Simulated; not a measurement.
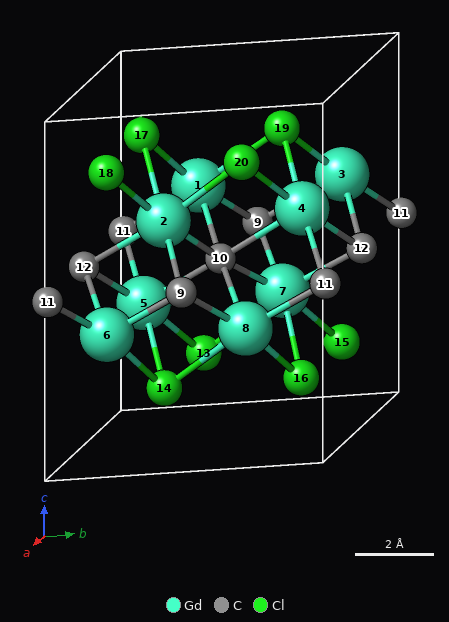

*The structure as given in the input (ball-and-stick view of the cell of the calculation, seen slightly off an axis; atoms are numbered from 1 in the order of the input). An atom can appear more than once, as a periodic image.*

Near neighbours in the periodic cell (some may lie outside the picture): Gd has 3 C at 2.37 to 2.68 Å and 3 Cl at 2.60 to 2.88 Å; C has 6 Gd at 2.37 to 2.68 Å; Cl has 3 Gd at 2.60 to 2.88 Å.

Gd$_{2}$CCl$_{2}$: geometry relaxation (part 1 of 3)

- system: Gd$_{2}$CCl$_{2}$ (P1, 20 atoms in the cell)
- method: DFT PBEsol, scalar-relativistic, plane waves, PAW, spin-polarised

The structure derives from an entry of the Crystallography Open Database. It belongs to a series of runs on one base structure; here: the perfect supercell shaken and relaxed. Figures and captions count atoms from 1; the log counts them from 0 in places.

Input file:
```yaml
crystal:
  lattice:
    - [3.719786351, -6.4428589532, 0.0]
    - [-7.4395727019, 0.0, 0.0]
    - [0.0, 0.0, -9.629470046]
  atoms:
    - { symbol: Gd, position: [0.1627044628, 0.3230626855, 0.6419418384], spin: 7.55 }
    - { symbol: Gd, position: [0.6721133959, 0.3374862203, 0.6431707461], spin: 7.55 }
    - { symbol: Gd, position: [0.1699957145, 0.8428078299, 0.6474299623], spin: 7.55 }
    - { symbol: Gd, position: [0.6496106969, 0.8301781468, 0.647634764], spin: 7.55 }
    - { symbol: Gd, position: [0.3334407718, 0.1726512655, 0.3559625043], spin: 7.55 }
    - { symbol: Gd, position: [0.8421142784, 0.1798546995, 0.3674722214], spin: 7.55 }
    - { symbol: Gd, position: [0.3361051793, 0.6733766757, 0.3649489307], spin: 7.55 }
    - { symbol: Gd, position: [0.8440037267, 0.6796270191, 0.3593755642], spin: 7.55 }
    - { symbol: C, position: [-0.0046592743, 0.4901672015, 0.4988559526], spin: -0.12 }
    - { symbol: C, position: [0.5001777507, 0.4947945854, 0.4963667481], spin: -0.12 }
    - { symbol: C, position: [-0.0047350298, 1.0082186496, 0.497365252], spin: -0.12 }
    - { symbol: C, position: [0.5027317716, 1.0045184759, 0.4989576248], spin: -0.12 }
    - { symbol: Cl, position: [0.1732537918, 0.3452232652, 0.1765481989] }
    - { symbol: Cl, position: [0.6743760885, 0.3410348133, 0.1779345303] }
    - { symbol: Cl, position: [0.1621612927, 0.839942455, 0.1798327418] }
    - { symbol: Cl, position: [0.668889108, 0.8320047344, 0.1802598866] }
    - { symbol: Cl, position: [0.3391105202, 0.1672097421, 0.8241173633] }
    - { symbol: Cl, position: [0.8392340452, 0.1767281714, 0.8180463421] }
    - { symbol: Cl, position: [0.3352353357, 0.6712891348, 0.8169418843] }
    - { symbol: Cl, position: [0.829971532, 0.6617106949, 0.8200661656] }
basis:
  ecutwfc: 420
  xc_grid: 2
kpoints:
  mp_grid: { grid: [2, 2, 2], shift: [0.0, 0.0, 0.0] }
hamiltonian:
  xc: pbesol
scf:
  occupations: { method: gaussian, width: 0.02 }
  lower_state_search: "off"
output:
  forces: true
  stress: false
  eigenvalues: true
  populations: true
magnetization:
  spin_polarized: true
relax:
  adjacent_minimum: "off"
  f_tol: 0.03
  max_steps: 25
```

Machine: 8 threads of Arm Neoverse V1, 24 GiB of memory available, shared host.

Launch command:
```bash
dft run input.yaml --threads 8 --pin off --max-ram 14336MiB --backend cpu --events-out ev --progress --plain --runs-dir out
```

Output:
```
Gd: projections on atomic orbitals take those of the free atom [Kr 4d10] 4f7 5s2 5p6 5d1 6s2, of charge +0.00 (hamiltonian.pseudopotentials.projection_atoms); the dataset's partial waves leave at most 2.5e-4 of an orbital's norm unspanned inside its sphere
Engine: dft, aarch64-unknown-linux-gnu
Pseudopotentials: kind: paw
Pseudopotential: Gd, paw, valence charge 18, recommended cutoff 420 eV (normal), Gd.paw
Pseudopotential: C, paw, valence charge 4, recommended cutoff 420 eV (normal), C.paw
Pseudopotential: Cl, paw, valence charge 7, recommended cutoff 420 eV (normal), Cl.paw
Functional definition: PBEsol
  exchange = pbesol_x
  correlation = pbesol_c
Crystal: 20 atoms, lattice volume = 461.561 Å³
Basis set: ecut = 420 eV, 9057 PW (Γ), exchange–correlation on 100×100×144 points (8 copies of the dense FFT grid, shifted against one another)
Bands: 167, of which v1, the nominal top of the filled ones, is band 108 counted from 1 (107 counted from 0)
Symmetry: 1 space group operations
Space group: P1 (ITA 1), of the structure as read, at distance tolerance 7.7e-5 Å
Magnetic group: BNS 1.1 (UNI 1), of the structure as read, at distance tolerance 7.7e-5 Å
k-points: 8
Non-local potential: Gd, projectors of the file, l = 0: 3, l = 1: 2, l = 2: 2, l = 3: 3
Non-local potential: C, projectors of the file, l = 0: 2, l = 1: 2, l = 2: 1
Non-local potential: Cl, projectors of the file, l = 0: 2, l = 1: 2, l = 2: 2
PAW form: soft (Blöchl's): semilocal exchange-correlation on the pseudo side does not see the compensation charge
PAW frozen core: Gd, regenerated for the run's functional, and the local potential with it (the file was generated under x = pbe(κ = 0.804, μ = 0.2195149727645171), c = pbe(β = 0.06672455060314922))
PAW frozen core: C, regenerated for the run's functional, and the local potential with it (the file was generated under x = pbe(κ = 0.804, μ = 0.2195149727645171), c = pbe(β = 0.06672455060314922))
PAW frozen core: Cl, regenerated for the run's functional, and the local potential with it (the file was generated under x = pbe(κ = 0.804, μ = 0.2195149727645171), c = pbe(β = 0.06672455060314922))
PAW one-centre angular grid: Gd, 590 points (default); XC on 64 Gauss nodes
PAW one-centre angular grid: C, 110 points (default); XC on 64 Gauss nodes
PAW one-centre angular grid: Cl, 110 points (default); XC on 64 Gauss nodes
Initial density: superposition of atomic densities (chi_scale 0.1, normalization cell, long waves of neutral atoms (reshape's long-wave potential 2.13 eV rms, cloud 2.98 Å wide))
Starting moments: Σ|m| = 60.88 μB on 12 of 20 sites
Initial wavefunctions: pseudopotential atomic-orbital guess
Functional: x = pbesol(κ = 0.804, μ = 0.12345679012345678), c = pbesol(β = 0.046)
SCF iter   1: F=—  HF=-83449.132289 eV  |F-HF|=—  |Δ(HF+E_count)|=         —  Δρ=4.56e-1 (↑2.13e-1 ↓4.56e-1)  dr2=4.51e3  dr2_m=1.12e2  M=18.500 μB ∫|m|=19.768 μB  β_m=0.03  ethr=3.10e-3  ⟨swp⟩=7.2  Hψ=10779  notcnv=0  defer=45
Mixer restart at iter 1: flushing history
preconditioner: auto → Kerker (q_TF=auto, 2.404 Å⁻¹)  [metal: Δε(μ)=0.006 eV  Ē_g=11.062 eV  σ=0.020 eV  W_gap=0.17  n_scr=108 (ndim 8)  ℏωp=24.4 eV  f_vac=0.125  D(μ)=153.28/eV (n_scr^D=3568)]
spin=Collinear: Kerker preconditioning applied to the charge; magnetization (m = ρ↑ − ρ↓) channel mixes plain (no charge-response kernel on spin).
SCF iter   2: F=—  HF=-83394.673860 eV  |F-HF|=—  |Δ(HF+E_count)|=    5.45e1  Δρ=3.49e-1 (↑1.86e-1 ↓3.49e-1)  dr2=2.84e3  dr2_m=1.03e2  M=36.815 μB ∫|m|=38.041 μB  β_m=0.03  ethr=3.10e-3  ⟨swp⟩=3.1  Hψ=5314  notcnv=0  defer=448
Mixer restart at iter 2: flushing history
SCF iter   3: F=—  HF=-83377.665918 eV  |F-HF|=—  |Δ(HF+E_count)|=    1.70e1  Δρ=2.23e-1 (↑1.69e-1 ↓2.23e-1)  dr2=1.55e3  dr2_m=7.44e1  M=47.054 μB ∫|m|=48.003 μB  β_m=0.01  ethr=3.10e-3  ⟨swp⟩=2.8  Hψ=4956  notcnv=0  defer=440
Mixer restart at iter 3: flushing history
SCF iter   4: F=—  HF=-83374.960329 eV  |F-HF|=—  |Δ(HF+E_count)|=    2.71e0  Δρ=1.83e-1 (↑1.66e-1 ↓1.83e-1)  dr2=1.20e3  dr2_m=7.29e1  M=50.481 μB ∫|m|=51.315 μB  β_m=0.01  ethr=3.10e-3  ⟨swp⟩=1.5  Hψ=3060  notcnv=0  defer=440
Mixer restart at iter 4: flushing history
SCF iter   5: F=—  HF=-83370.873155 eV  |F-HF|=—  |Δ(HF+E_count)|=    4.09e0  Δρ=1.63e-1 (↑1.63e-1 ↓1.63e-1)  dr2=8.60e2  dr2_m=8.22e1  M=52.380 μB ∫|m|=53.854 μB  β_m=0.05  ethr=3.10e-3  ⟨swp⟩=2.0  Hψ=2693  notcnv=0  defer=440
Mixer restart at iter 5: flushing history
SCF iter   6: F=—  HF=-83363.630700 eV  |F-HF|=—  |Δ(HF+E_count)|=    7.24e0  Δρ=1.79e-1 (↑1.53e-1 ↓1.79e-1)  dr2=5.76e2  dr2_m=9.85e1  M=55.151 μB ∫|m|=57.280 μB  β_m=0.04  ethr=3.10e-3  ⟨swp⟩=2.4  Hψ=3614  notcnv=0  defer=420
Mixer restart at iter 6: flushing history
SCF iter   7: F=—  HF=-83359.678333 eV  |F-HF|=—  |Δ(HF+E_count)|=    3.95e0  Δρ=1.76e-1 (↑1.48e-1 ↓1.76e-1)  dr2=4.98e2  dr2_m=9.60e1  M=55.180 μB ∫|m|=57.536 μB  β_m=0.05  ethr=3.10e-3  ⟨swp⟩=2.0  Hψ=2780  notcnv=0  defer=420
Mixer restart at iter 7: flushing history
SCF iter   8: F=—  HF=-83355.351739 eV  |F-HF|=—  |Δ(HF+E_count)|=    4.33e0  Δρ=1.72e-1 (↑1.41e-1 ↓1.72e-1)  dr2=4.12e2  dr2_m=9.20e1  M=55.412 μB ∫|m|=57.772 μB  β_m=0.06  ethr=3.10e-3  ⟨swp⟩=2.1  Hψ=3603  notcnv=0  defer=417
Mixer restart at iter 8: flushing history
SCF iter   9: F=—  HF=-83350.961311 eV  |F-HF|=—  |Δ(HF+E_count)|=    4.39e0  Δρ=1.65e-1 (↑1.34e-1 ↓1.65e-1)  dr2=3.35e2  dr2_m=8.51e1  M=55.344 μB ∫|m|=57.891 μB  β_m=0.30  ethr=3.10e-3  ⟨swp⟩=2.0  Hψ=2898  notcnv=0  defer=417
SCF iter  10: F=—  HF=-83331.222162 eV  |F-HF|=—  |Δ(HF+E_count)|=    1.97e1  Δρ=1.18e-1 (↑1.18e-1 ↓9.65e-2)  dr2=9.65e1  dr2_m=4.52e1  M=54.273 μB ∫|m|=55.324 μB  β_m=0.30  ethr=3.10e-3  ⟨swp⟩=4.5  Hψ=7294  notcnv=0  defer=426
SCF iter  11: F=—  HF=-83331.041190 eV  |F-HF|=—  |Δ(HF+E_count)|=   1.81e-1  Δρ=9.44e-2 (↑8.79e-2 ↓9.44e-2)  dr2=3.84e1  dr2_m=3.41e1  M=56.000 μB ∫|m|=57.131 μB  β_m=1.00  ethr=3.10e-3  ⟨swp⟩=3.4  Hψ=5532  notcnv=0  defer=422
SCF iter  12: F=—  HF=-83324.514778 eV  |F-HF|=—  |Δ(HF+E_count)|=    6.53e0  Δρ=1.65e-2 (↑1.58e-2 ↓1.65e-2)  dr2=2.00e1  dr2_m=3.58e-1  M=56.000 μB ∫|m|=56.697 μB  β_m=0.30  ethr=3.10e-3  ⟨swp⟩=3.0  Hψ=5707  notcnv=0  defer=416
SCF iter  13: F=—  HF=-83324.600593 eV  |F-HF|=—  |Δ(HF+E_count)|=   8.58e-2  Δρ=1.01e-1 (↑2.09e-2 ↓1.01e-1)  dr2=8.05e1  dr2_m=9.17e0  M=53.724 μB ∫|m|=54.652 μB  β_m=0.30  ethr=3.10e-3  ⟨swp⟩=3.2  Hψ=5552  notcnv=0  defer=419
SCF iter  14: F=—  HF=-83327.347690 eV  |F-HF|=—  |Δ(HF+E_count)|=    2.75e0  Δρ=3.84e-2 (↑1.66e-2 ↓3.84e-2)  dr2=1.71e1  dr2_m=1.18e0  M=55.566 μB ∫|m|=56.156 μB  β_m=0.30  ethr=3.10e-3  ⟨swp⟩=5.6  Hψ=6157  notcnv=0  defer=399
SCF iter  15: F=—  HF=-83328.050141 eV  |F-HF|=—  |Δ(HF+E_count)|=   7.02e-1  Δρ=3.70e-2 (↑3.70e-2 ↓3.22e-2)  dr2=2.62e1  dr2_m=4.68e-1  M=56.000 μB ∫|m|=56.703 μB  β_m=0.30  ethr=3.10e-3  ⟨swp⟩=5.2  Hψ=5731  notcnv=0  defer=403
Mixer restart at iter 15: flushing history
spin-set hold released at iteration 15 (site moments' squared step at or under half its running peak, from the soft ceiling on): the magnetisation degrees of freedom join the quasi-Newton model from the next iteration; the mixer history was flushed
SCF iter  16: F=—  HF=-83328.695555 eV  |F-HF|=—  |Δ(HF+E_count)|=   6.45e-1  Δρ=1.88e-1 (↑3.01e-2 ↓1.88e-1)  dr2=2.78e2  dr2_m=2.81e1  M=50.511 μB ∫|m|=52.420 μB  β_m=0.10  ethr=3.10e-3  ⟨swp⟩=5.1  Hψ=7264  notcnv=0  defer=423  recentre
SCF iter  17: F=—  HF=-83327.263645 eV  |F-HF|=—  |Δ(HF+E_count)|=    1.43e0  Δρ=3.29e-2 (↑1.31e-2 ↓3.29e-2)  dr2=8.75e0  dr2_m=1.36e0  M=56.000 μB ∫|m|=56.816 μB  β_m=0.15  ethr=3.10e-3  ⟨swp⟩=6.2  Hψ=6805  notcnv=0  defer=403
SCF iter  18: F=—  HF=-83326.984675 eV  |F-HF|=—  |Δ(HF+E_count)|=   2.79e-1  Δρ=3.07e-2 (↑1.33e-2 ↓3.07e-2)  dr2=5.28e0  dr2_m=1.73e0  M=56.000 μB ∫|m|=56.842 μB  β_m=0.12  ethr=3.10e-3  ⟨swp⟩=3.5  Hψ=3774  notcnv=0  defer=393
SCF iter  19: F=—  HF=-83326.780697 eV  |F-HF|=—  |Δ(HF+E_count)|=   2.04e-1  Δρ=2.73e-2 (↑1.36e-2 ↓2.73e-2)  dr2=3.99e0  dr2_m=1.56e0  M=56.000 μB ∫|m|=56.842 μB  β_m=0.08  ethr=2.44e-3  ⟨swp⟩=3.5  Hψ=3183  notcnv=0  defer=394
SCF iter  20: F=—  HF=-83326.624481 eV  |F-HF|=—  |Δ(HF+E_count)|=   1.56e-1  Δρ=2.26e-2 (↑1.28e-2 ↓2.26e-2)  dr2=2.82e0  dr2_m=1.22e0  M=56.000 μB ∫|m|=56.861 μB  β_m=0.12  ethr=1.85e-3  ⟨swp⟩=2.9  Hψ=3446  notcnv=0  defer=397
SCF iter  21: F=—  HF=-83326.600028 eV  |F-HF|=—  |Δ(HF+E_count)|=   2.45e-2  Δρ=1.03e-2 (↑1.03e-2 ↓8.79e-3)  dr2=1.34e0  dr2_m=3.57e-1  M=56.000 μB ∫|m|=56.833 μB  β_m=0.35  ethr=1.31e-3  ⟨swp⟩=3.4  Hψ=5486  notcnv=0  defer=412
SCF iter  22: F=—  HF=-83327.931586 eV  |F-HF|=—  |Δ(HF+E_count)|=    1.33e0  Δρ=1.68e-1 (↑1.32e-2 ↓1.68e-1)  dr2=1.82e2  dr2_m=2.88e1  M=51.808 μB ∫|m|=53.299 μB  β_m=0.21  ethr=6.22e-4  ⟨swp⟩=3.4  Hψ=5816  notcnv=0  defer=423  recentre
SCF iter  23: F=—  HF=-83326.615994 eV  |F-HF|=—  |Δ(HF+E_count)|=    1.32e0  Δρ=6.10e-3 (↑2.15e-3 ↓6.10e-3)  dr2=9.58e-1  dr2_m=2.33e-2  M=56.000 μB ∫|m|=56.799 μB  β_m=0.31  ethr=6.22e-4  ⟨swp⟩=3.5  Hψ=5532  notcnv=0  defer=429
SCF iter  24: F=—  HF=-83326.563550 eV  |F-HF|=—  |Δ(HF+E_count)|=   5.24e-2  Δρ=5.19e-3 (↑1.55e-3 ↓5.19e-3)  dr2=6.41e-1  dr2_m=3.38e-2  M=56.000 μB ∫|m|=56.821 μB  β_m=0.65  ethr=4.44e-4  ⟨swp⟩=2.4  Hψ=3827  notcnv=0  defer=423
SCF iter  25: F=—  HF=-83326.502406 eV  |F-HF|=—  |Δ(HF+E_count)|=   6.11e-2  Δρ=2.84e-3 (↑2.84e-3 ↓1.21e-3)  dr2=1.56e-1  dr2_m=1.15e-2  M=56.000 μB ∫|m|=56.847 μB  β_m=0.68  ethr=2.97e-4  ⟨swp⟩=3.3  Hψ=4791  notcnv=0  defer=423
SCF iter  26: F=—  HF=-83326.496092 eV  |F-HF|=—  |Δ(HF+E_count)|=   6.31e-3  Δρ=1.90e-3 (↑1.46e-3 ↓1.90e-3)  dr2=9.44e-2  dr2_m=4.96e-4  M=56.000 μB ∫|m|=56.872 μB  β_m=0.82  ethr=7.21e-5  ⟨swp⟩=3.1  Hψ=4328  notcnv=0  defer=423
SCF iter  27: F=—  HF=-83326.503368 eV  |F-HF|=—  |Δ(HF+E_count)|=   7.28e-3  Δρ=3.64e-3 (↑7.24e-4 ↓3.64e-3)  dr2=8.58e-2  dr2_m=1.39e-2  M=56.000 μB ∫|m|=56.863 μB  β_m=0.66  ethr=4.37e-5  ⟨swp⟩=3.5  Hψ=4995  notcnv=0  defer=423
SCF iter  28: F=—  HF=-83326.499254 eV  |F-HF|=—  |Δ(HF+E_count)|=   4.11e-3  Δρ=3.48e-3 (↑3.32e-4 ↓3.48e-3)  dr2=7.65e-2  dr2_m=1.25e-2  M=56.000 μB ∫|m|=56.880 μB  β_m=0.55  ethr=3.97e-5  ⟨swp⟩=2.8  Hψ=4196  notcnv=0  defer=423
SCF iter  29: F=—  HF=-83326.496633 eV  |F-HF|=—  |Δ(HF+E_count)|=   2.62e-3  Δρ=3.27e-3 (↑2.49e-4 ↓3.27e-3)  dr2=6.64e-2  dr2_m=1.12e-2  M=56.000 μB ∫|m|=56.878 μB  β_m=0.20  ethr=3.54e-5  ⟨swp⟩=1.6  Hψ=2821  notcnv=0  defer=423
SCF iter  30: F=—  HF=-83326.484699 eV  |F-HF|=—  |Δ(HF+E_count)|=   1.19e-2  Δρ=2.07e-3 (↑6.11e-4 ↓2.07e-3)  dr2=1.95e-2  dr2_m=6.87e-3  M=56.000 μB ∫|m|=56.876 μB  β_m=0.47  ethr=3.07e-5  ⟨swp⟩=3.1  Hψ=4451  notcnv=0  defer=423
SCF iter  31: F=—  HF=-83326.481164 eV  |F-HF|=—  |Δ(HF+E_count)|=   3.54e-3  Δρ=4.59e-4 (↑3.84e-4 ↓4.59e-4)  dr2=3.07e-3  dr2_m=4.83e-4  M=56.000 μB ∫|m|=56.873 μB  β_m=0.77  ethr=9.01e-6  ⟨swp⟩=2.8  Hψ=4761  notcnv=0  defer=423
SCF iter  32: F=—  HF=-83326.480772 eV  |F-HF|=—  |Δ(HF+E_count)|=   3.91e-4  Δρ=9.21e-5 (↑7.57e-5 ↓9.21e-5)  dr2=1.99e-4  dr2_m=8.69e-6  M=56.000 μB ∫|m|=56.867 μB  β_m=0.86  ethr=1.42e-6  ⟨swp⟩=2.0  Hψ=4481  notcnv=0  defer=423
SCF iter  33: F=—  HF=-83326.480744 eV  |F-HF|=—  |Δ(HF+E_count)|=   2.84e-5  Δρ=4.34e-5 (↑3.88e-5 ↓4.34e-5)  dr2=7.76e-5  dr2_m=6.53e-7  M=56.000 μB ∫|m|=56.865 μB  β_m=0.80  ethr=9.24e-8  ⟨swp⟩=2.0  Hψ=4547  notcnv=0  defer=423
SCF iter  34: F=—  HF=-83326.480735 eV  |F-HF|=—  |Δ(HF+E_count)|=   8.88e-6  Δρ=3.51e-5 (↑2.95e-5 ↓3.51e-5)  dr2=4.27e-5  dr2_m=3.02e-7  M=56.000 μB ∫|m|=56.864 μB  β_m=0.71  ethr=3.59e-8  ⟨swp⟩=2.0  Hψ=4428  notcnv=0  defer=423
SCF iter  35: F=-83326.480713 eV  HF=-83326.480725 eV  |F-HF|=1.20e-5  |Δ(HF+E_count)|=   1.03e-5  Δρ=1.29e-5 (↑1.29e-5 ↓1.23e-5)  dr2=1.59e-5  dr2_m=5.86e-8  M=56.000 μB ∫|m|=56.863 μB  ethr=1.04e-8  ⟨swp⟩=15.2  Hψ=18610  notcnv=0
SCF 1 converged in 35 iterations: F = -83326.480713 eV  dr2 = 1.59e-5
  greatest PAW one-centre occupation: 0.999 electrons in one spin orbital (limit 2), on the Gd atom at site 5 (counted from 0), in its partial waves of l = 0
relax step   1: F+E_penalty+E_count = -83326.48071276 eV  Δ(F+E_penalty+E_count) = +0.000e0 eV  max|allowed force component| = 1.078e0 eV/Å  Δτ_max = 0.0000 Å  (35 SCF iters, dr2 threshold 2.25e-5 eV, accepted)
Initial density: handed on by an earlier stage of this run
Starting moments: Σ|m| = 60.88 μB on 12 of 20 sites; this step starts from the density that it was given
Initial wavefunctions: those handed on with the density
iter 1 solved again at ethr=9.51e-4 eV; its pass at ethr=3.10e-3 eV (dr2=2.05e0 eV) is discarded
```

Run time: the PBEsol relaxation behind this (20 atoms in its input) needed 2.2 min of wall time on 8 threads of Arm Neoverse V1. The machine was shared, so the time is rough. The program was a development build.
